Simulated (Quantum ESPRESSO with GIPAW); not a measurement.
# Solid-state NMR of BaTiO3 by GIPAW

Aim: the magnetic shielding of every site in BaTiO3.

**The experiment.** The 137Ba shift is 391 ppm against aqueous Ba2+, in “NMR spectroscopy of electroceramics – Applications to lead-free perovskite oxides” (Groszewicz, Open Ceramics 5, 100083, 2021), quoting earlier work.

Main program and level: Quantum ESPRESSO with GIPAW 8.0dev (patched build); DFT, PBE, plane-wave PAW (pslibrary 1.0.0 recipes), scalar-relativistic, GIPAW; a patched development version of the program.

## 1. The structure

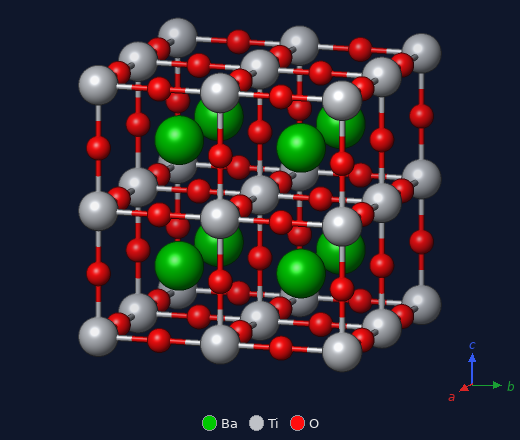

The cell as given, slightly off an axis (barium green, titanium light grey, oxygen red). 2×2×2 cells are drawn. Some periodic images of atoms are drawn too.

The cell is an entry of the Crystallography Open Database.

## 2. Self-consistent run

The shielding is a linear response of the occupied states, which this run provides. It is converged far beyond what an energy needs, since the response uses the wavefunctions themselves. No empty states are asked for: the response is solved without them. The mesh has a spacing of 0.23 Å⁻¹ at most. The PAW files were made with ld1.x from the pslibrary 1.0.0 recipes, with GIPAW reconstruction switched on.

Input file scf.in:

```
&control
  calculation = 'scf'
  prefix = 'x'
  outdir = './tmp/'
  pseudo_dir = './'
/
&system
  ibrav = 0
  nat = 5
  ntyp = 3
  ecutwfc = 60
  ecutrho = 580
  nbnd = 20
/
&electrons
  conv_thr = 1.0d-10
  mixing_beta = 0.7
  electron_maxstep = 100
/
ATOMIC_SPECIES
  Ba 137.327 Ba.pbe-spn-kjpaw_psl.1.0.0-gipaw.UPF
  Ti 47.867 Ti.pbe-spn-kjpaw_psl.1.0.0-gipaw.UPF
  O 15.999 O.pbe-n-kjpaw_psl.1.0.0-gipaw.UPF
CELL_PARAMETERS angstrom
  4.00600000 0.00000000 0.00000000
  0.00000000 4.00600000 0.00000000
  0.00000000 0.00000000 4.00600000
ATOMIC_POSITIONS crystal
  Ba 0.50000000 0.50000000 0.50000000
  Ti 0.00000000 0.00000000 0.00000000
  O 0.00000000 0.00000000 0.50000000
  O 0.00000000 0.50000000 0.00000000
  O 0.50000000 0.00000000 0.00000000
K_POINTS automatic
  7 7 7 0 0 0
```

Command:

```bash
> mpirun -np 4 pw.x -nk 4 -in scf.in > scf.out
```

What it wrote:

```text
[...]
as large as its charge; the limit is 4.5
     Functions over the limit replaced by smooth ones with the moment of the charge, as mend_augmentation asks: 4
     This moves results (see INPUT_PW). Waves and levels in the save fit builds from 8.0dev_s219 on
     using ibrav=0 with symmetry is DISCOURAGED, use correct ibrav instead

     bravais-lattice index     =            0
     lattice parameter (alat)  =       7.5702  a.u.
     unit-cell volume          =     433.8398 (a.u.)^3
     number of atoms/cell      =            5
     number of atomic types    =            3
     number of electrons       =        40.00
     number of Kohn-Sham states=           20
     kinetic-energy cutoff     =      60.0000  Ry
     charge density cutoff     =     580.0000  Ry
     scf convergence threshold =      1.0E-10
     mixing beta               =       0.7000
     number of iterations used =            8  plain     mixing
     Exchange-correlation= SLA-PW-PBX-PBC
                           (   1   4   3   4   0   0   0)
[...]
Ba               10.00   137.32700     Ba( 1.00)
     Ti               12.00    47.86700     Ti( 1.00)
     O                 6.00    15.99900     O ( 1.00)

     48 Sym. Ops., with inversion, found
[...]
number of k points=    20
[...]
Dense  grid:   101943 G-vectors     FFT dimensions: (  60,  60,  60)

     Smooth grid:    27201 G-vectors     FFT dimensions: (  40,  40,  40)

     Check: negative core charge=   -0.000002

     Initial potential from superposition of free atoms

     starting charge      39.9815, renormalised to      40.0000
     Starting wfcs are   27 randomized atomic wfcs

     Self-consistent Calculation

     iteration #  1     ecut=    60.00 Ry     beta= 0.70
     Davidson diagonalization with overlap
     ethr =  1.00E-02,  avg # of iterations =  1.0

     total energy              =    -743.96841082 Ry
     estimated scf accuracy    <       2.43069316 Ry

     iteration #  2     ecut=    60.00 Ry     beta= 0.70
     Davidson diagonalization with overlap
     c_bands: 1 eigenvalues not converged on the other pools
     ethr =  6.08E-03,  avg # of iterations = 13.8

     total energy              =    -741.96877543 Ry
     estimated scf accuracy    <      25.07020551 Ry

     iteration #  3     ecut=    60.00 Ry     beta= 0.70
     Davidson diagonalization with overlap
     ethr =  6.08E-03,  avg # of iterations = 10.2

     total energy              =    -745.25331874 Ry
     estimated scf accuracy    <       0.59191909 Ry

[...]
c_bands:  2 eigenvalues not converged
[...]
total energy              =    -745.56302912 Ry
[...]
iteration # 29     ecut=    60.00 Ry     beta= 0.70
     Davidson diagonalization with overlap
     ethr =  1.52E-12,  avg # of iterations =  1.9

     total energy              =    -745.56302912 Ry
     estimated scf accuracy    <          3.8E-10 Ry

     iteration # 30     ecut=    60.00 Ry     beta= 0.70
     Davidson diagonalization with overlap
     ethr =  9.41E-13,  avg # of iterations =  6.0

     End of self-consistent calculation
     [one-electron energies left out]

!    total energy              =    -745.56302912 Ry
     total all-electron energy =    -18431.119580 Ry
     estimated scf accuracy    <          7.5E-12 Ry

     The total energy is the sum of the following terms:
     one-electron contribution =     -67.99086127 Ry
     hartree contribution      =      60.04350153 Ry
     xc contribution           =     -61.40807205 Ry
     ewald contribution        =    -207.14903517 Ry
     one-center paw contrib.   =    -469.05856215 Ry

     convergence has been achieved in  30 iterations
[...]
JOB DONE.
```

Wall time 38 s (4 MPI ranks of Arm Neoverse V2, shared host); peak memory 0.8 GiB; 2.5 min of CPU time.

It converged in 30 cycles to an estimated accuracy of 7e-12 Ry, on 20 irreducible k-points.

## 3. Shieldings

A uniform field breaks periodicity, so gipaw.x applies it as a wave of small q and takes the limit. It solves for the first-order states, builds the induced current and gets the field at each nucleus by Biot–Savart; the PAW spheres add what the smooth waves miss near the nuclei. pawproj makes the reconstruction use the PAW data sets' own projectors.

Input file nmr.in:

```
&inputgipaw
  job = 'nmr'
  prefix = 'x'
  tmp_dir = './tmp/'
  restart_mode = 'from_scratch'
  verbosity = 'low'
  q_gipaw = 0.01
  spline_ps = .true.
  conv_threshold = 1.0d-11
  use_nmr_macroscopic_shape = .false.
  pawproj(1) = .true.
  pawproj(2) = .true.
  pawproj(3) = .true.
/
```

Command:

```bash
> mpirun -np 4 gipaw.x -in nmr.in > nmr.out
```

What it wrote:

```text
[banner, memory and clock lines left out]
[a note of our patched build left out]

     Parallelizing q-star over 1 images

     IMPORTANT: XC functional enforced from input :
     Exchange-correlation= PBE
                           (   1   4   3   4   0   0   0)
     Any further DFT definition will be discarded
     Please, verify this is what you really want

     In Ba.pbe-spn-kjpaw_psl.1.0.0-gipaw.UPF the largest augmentation function (projectors 4 and 5, L = 2) is 15.9 times
     as large as its charge; the limit is 4.5
     Functions over the limit replaced by smooth ones with the moment of the charge, as in the saved run: 4

     Check: negative core charge=   -0.000002
[...]
projs nearly linearly dependent: l=0  n1,n2= 1, 2  s=  0.99046270
[...]
alpha_pv=    113.0704 eV

     spline_ps is .false., expect some extrapolation errors

     q-space interpolation up to    72.00 Rydberg

     GIPAW job: nmr
     NMR macroscopic correction: no
[...]
Computing the magnetic susceptibility     isolve=0    ethr=  0.1000E-10
     Starting from scratch
     k-point #    1 of    20      pool #  1    cpu time:       1.4
[...]
End of magnetic susceptibility calculation

     f-sum rule (1st term):
           -40.6805          0.0000          0.0000
             0.0000        -40.6805          0.0000
             0.0000          0.0000        -40.6805

     f-sum rule (2nd term):
            -1.0367          0.0000          0.0000
             0.0000         -1.0367          0.0000
             0.0000          0.0000         -1.0367

     f-sum rule (should be   -41.7081):
           -41.7171          0.0000          0.0000
             0.0000        -41.7171          0.0000
             0.0000          0.0000        -41.7171

[... susceptibilities left out ...]
     Contributions to the NMR chemical shifts: -------------------------------

     Macroscopic shape contribution in ppm:                    0.00
             0.0000          0.0000          0.0000
             0.0000          0.0000          0.0000
             0.0000          0.0000          0.0000

     Core contribution in ppm:

     Atom  1  Ba  pos: (  0.500000  0.500000  0.500000)  core sigma:        6129.78
     Atom  2  Ti  pos: (  0.000000  0.000000  0.000000)  core sigma:        1409.38
     Atom  3  O   pos: (  0.000000  0.000000  0.500000)  core sigma:         271.07
     Atom  4  O   pos: (  0.000000  0.500000  0.000000)  core sigma:         271.07
     Atom  5  O   pos: (  0.500000  0.000000  0.000000)  core sigma:         271.07

     Bare contribution in ppm:

     Atom  1  Ba  pos: (  0.500000  0.500000  0.500000)  bare sigma:          98.15
[...]
Atom  2  Ti  pos: (  0.000000  0.000000  0.000000)  bare sigma:        -285.35
[...]
Atom  3  O   pos: (  0.000000  0.000000  0.500000)  bare sigma:        -110.68
[...]
Atom  4  O   pos: (  0.000000  0.500000  0.000000)  bare sigma:        -110.68
[...]
Atom  5  O   pos: (  0.500000  0.000000  0.000000)  bare sigma:        -110.68
[...]
Diamagnetic contribution in ppm:

     Atom  1  Ba  pos: (  0.500000  0.500000  0.500000)  dia sigma:         -38.78
[...]
Atom  2  Ti  pos: (  0.000000  0.000000  0.000000)  dia sigma:          13.35
[...]
Atom  3  O   pos: (  0.000000  0.000000  0.500000)  dia sigma:          17.21
[...]
Atom  4  O   pos: (  0.000000  0.500000  0.000000)  dia sigma:          17.21
[...]
Atom  5  O   pos: (  0.500000  0.000000  0.000000)  dia sigma:          17.21
[...]
Paramagnetic contribution in ppm:

     Atom  1  Ba  pos: (  0.500000  0.500000  0.500000)  para sigma:       -3759.95
[...]
Atom  2  Ti  pos: (  0.000000  0.000000  0.000000)  para sigma:        -733.34
[...]
Atom  3  O   pos: (  0.000000  0.000000  0.500000)  para sigma:        -284.35
[...]
Atom  4  O   pos: (  0.000000  0.500000  0.000000)  para sigma:        -284.35
[...]
Atom  5  O   pos: (  0.500000  0.000000  0.000000)  para sigma:        -284.35
[...]
Paramagnetic US occ-occ contribution in ppm:

     Atom  1  Ba  pos: (  0.500000  0.500000  0.500000)  para_oo sigma:          -5.13
[...]
Atom  2  Ti  pos: (  0.000000  0.000000  0.000000)  para_oo sigma:          -6.37
[...]
Atom  3  O   pos: (  0.000000  0.000000  0.500000)  para_oo sigma:           2.63
[...]
Atom  4  O   pos: (  0.000000  0.500000  0.000000)  para_oo sigma:           2.63
[...]
Atom  5  O   pos: (  0.500000  0.000000  0.000000)  para_oo sigma:           2.63
[...]
Paramagnetic US L_R Q_R contribution in ppm:

     Atom  1  Ba  pos: (  0.500000  0.500000  0.500000)  para_lq sigma:        2410.71
[...]
Atom  2  Ti  pos: (  0.000000  0.000000  0.000000)  para_lq sigma:        -798.43
[...]
Atom  3  O   pos: (  0.000000  0.000000  0.500000)  para_lq sigma:        -251.13
[...]
Atom  4  O   pos: (  0.000000  0.500000  0.000000)  para_lq sigma:        -251.13
[...]
Atom  5  O   pos: (  0.500000  0.000000  0.000000)  para_lq sigma:        -251.13
[...]
Total NMR chemical shifts in ppm: ---------------------------------------
     (adopting the Simpson convention for anisotropy and asymmetry)-----------

     Atom  1  Ba  pos: (  0.500000  0.500000  0.500000)  Total sigma:        4834.77
          4834.7681          0.0000          0.0000
             0.0000       4834.7681          0.0000
            -0.0000         -0.0000       4834.7681

     Ba      1    anisotropy:     -0.00    eta:    0.0000
[...]
Atom  2  Ti  pos: (  0.000000  0.000000  0.000000)  Total sigma:        -400.76
          -400.7615         -0.0000         -0.0000
            -0.0000       -400.7615          0.0000
             0.0000         -0.0000       -400.7615

     Ti      2    anisotropy:     -0.00    eta:    0.0000
[...]
Atom  3  O   pos: (  0.000000  0.000000  0.500000)  Total sigma:        -355.24
          -517.2082          0.0000         -0.0000
             0.0000       -517.2082         -0.0000
             0.0000         -0.0000        -31.3146

     O       3    anisotropy:    485.89    eta:    0.0000
[...]
Atom  4  O   pos: (  0.000000  0.500000  0.000000)  Total sigma:        -355.24
[... its tensor is left out ...]
     Atom  5  O   pos: (  0.500000  0.000000  0.000000)  Total sigma:        -355.24
[... its tensor is left out ...]
```

Wall time 3.6 min (4 MPI ranks); peak memory 0.56 GiB; 15 min of CPU time.

The f-sum rule is met to 0.0090 of 41.7 (0.02 %). Converged shieldings require that this miss be small, but a small miss does not prove them. This build smooths some augmentation functions of the files as it reads them, which, it says, moves results; by how much was not measured here.

From the symmetric part of each tensor, with principal values σ11 ≤ σ22 ≤ σ33: σ_iso is their mean, the span is σ33 − σ11 and the skew 3(σ_iso − σ22)/span. (gipaw.x prints an anisotropy in another convention.)

| site | atom no. | atoms in cell | σ_iso (ppm) | span (ppm) | skew |
| --- | --- | --- | --- | --- | --- |
| Ba | 1 | 1 | 4835 | 0 | - |
| Ti | 2 | 1 | -401 | 0 | - |
| O | 3 | 3 | -355.2 | 485.9 | 1.00 |

The macroscopic shape term is switched off. For a spherical sample the valence susceptibility of this run would add about 4 ppm to every site, a rough estimate, since the susceptibility converges slowly and lacks part of the PAW terms. Differences within the crystal don't depend on it, but shieldings of different compounds can't be compared to better than a few ppm without it.

Ba and Ti sit on cubic site symmetry, where the tensor must be isotropic. An axis of order three or more runs through O, so two principal values coincide and the skew is ±1. In this run the largest span is that of O (site symmetry 4/mmm), with principal values -517.2, -517.2 and -31.3 ppm.

How the isotropic values are made up (ppm). The core part is that of the free atom's core; bare is the current of the smooth valence states; the last two are what the PAW spheres add to the diamagnetic and the paramagnetic current:

| site | core | bare | reconstruction, dia | reconstruction, para |
| --- | --- | --- | --- | --- |
| Ba | 6129.8 | 98.1 | -38.8 | -1354.4 |
| Ti | 1409.4 | -285.3 | 13.4 | -1538.1 |
| O | 271.1 | -110.7 | 17.2 | -532.8 |

17O also has a quadrupolar coupling here. It is not given: on PAW files the efg job of this gipaw.x leaves out the augmentation charge of neighbouring atoms and can miss by tens of per cent.

## 4. NMR parameters by site

Covalently bonded atoms count as neighbours within 1.18 times the sum of their radii. Otherwise a cation's neighbours lie within 1.2 times its shortest bond (1.3 for large cations, each anion's radius taken off where they differ), and an anion's are the cations that count it.

| site | atom no. | atoms in cell | surroundings | bonds (Å) | σ_iso (ppm) |
| --- | --- | --- | --- | --- | --- |
| Ba | 1 | 1 | BaO12 | 2.833 | 4835 |
| Ti | 2 | 1 | TiO6 | 2.003 | -401 |
| O | 3 | 3 | bound to Ti2Ba4 | 2.00 to 2.83 | -355.2 |

## 5. Other settings and structures

Each row names what was changed: another mesh tests the sampling of the zone; another functional shows how far the paramagnetic term hangs on the exchange-correlation form; another cutoff tests the basis.

Changes of σ_iso (ppm) against the run above (PBE, cutoffs 60 and 580 Ry, mesh 7×7×7, 17 min). Times are CPU times of pw.x and gipaw.x together, on 4 MPI ranks of Arm Neoverse V2, shared host; on a shared host they are rough. A run is marked as doubtful where the f-sum miss passes 0.015 electrons, or that much for each three atoms in larger cells (with Tl, Pb, Hg, Bi or Sn a third of that, or a mesh spacing over 0.26 Å⁻¹), or where the susceptibility is unphysically large.

| run | CPU time | f-sum miss | Ba | Ti | O |
| --- | --- | --- | --- | --- | --- |
| mesh 9×9×9 | 32 min | 0.0035 | -0.5 | -3.4 | -2.8 |
| LDA | 17 min | 0.0088 | -100.0 | -37.4 | -25.6 |
| cutoffs 40 and 480 Ry (coarse on purpose) | 7.6 min | 0.020 | +1.3 | +21.5 | +3.8 |
| mesh 5×5×5 (marked) | 9.7 min | 0.071 | +1.3 | +26.0 | +23.0 |
| Wu-Cohen | 17 min | 0.0087 | -57.1 | -7.4 | -12.2 |

The largest move is -100.0 ppm, on Ba, from LDA.

## 6. Against experiment

Without a fitted line the measured shift still tests the calculation: for an exact theory σ + δ is one number for all compounds of a nucleus, up to the shape term, which is left out of σ and differs by some ppm between compounds.

| nucleus, site | σ_iso (ppm) | measured δ (ppm) | σ + δ (ppm) | σ + δ of other compounds, same level |
| --- | --- | --- | --- | --- |
| 137Ba, Ba | 4835 | 391 | 5226 | BaO 5176 |

## 7. Results

- 137Ba shielding without shape term: 4835 ppm
- 17O shielding without shape term: -355.2 ppm
- 47Ti shielding without shape term: -401 ppm

What this shows: 137Ba has one site (BaO12), with isotropic shielding 4835 ppm (shape term left out). A shift needs a reference, δ = σ_ref − σ, fixed on measured compounds; for 137Ba of this kind at this level too few were at hand, or they scattered too widely about a line, so none is given. For 137Ba, σ + δ is 5226 ppm here and 5176 ppm in BaO: with that reference and slope one the shift would be off by -50 ppm. Going to mesh 9×9×9 changes no isotropic shielding by more than 3.4 ppm, a first measure of the error left in that respect. A higher cutoff was not carried through on these files. The cheaper run with cutoffs 40 and 480 Ry takes about 45 % of the time and is off by 1.3 ppm on Ba, and by 21.5 ppm at most. The largest change with the functional is 100.0 ppm in absolute shielding; part of that drops out once each functional has its own reference line. Spin-orbit coupling is missing, which matters for Ba. The scalar-relativistic files are used with non-relativistic response operators, which weighs most on the heavy atoms' own shieldings. This build of gipaw.x prints that it is not audited and that its numbers are no references by themselves. It also reports spline_ps as false although the input sets it; why was not traced. pw.x warned of eigenvalues not converged in some cycles of 4 ground-state runs, which then met the threshold.

[Banner, clock, file and message-heading lines were taken out of the pw.x and gipaw.x logs.]

[Logs are printed without paths, hosts, clocks, repeated set-up lines and the standing remarks that a program may print on its own settings, such as how far it seeks lower states.]

[Hosts, paths, dates, database ids (printed as entryN), source tags and the programs' standing remarks are cut or masked in the printed files.]

[Where no reference line passes its bar on scatter, no shift is given, so a measured shift of this compound may stand uncompared.]
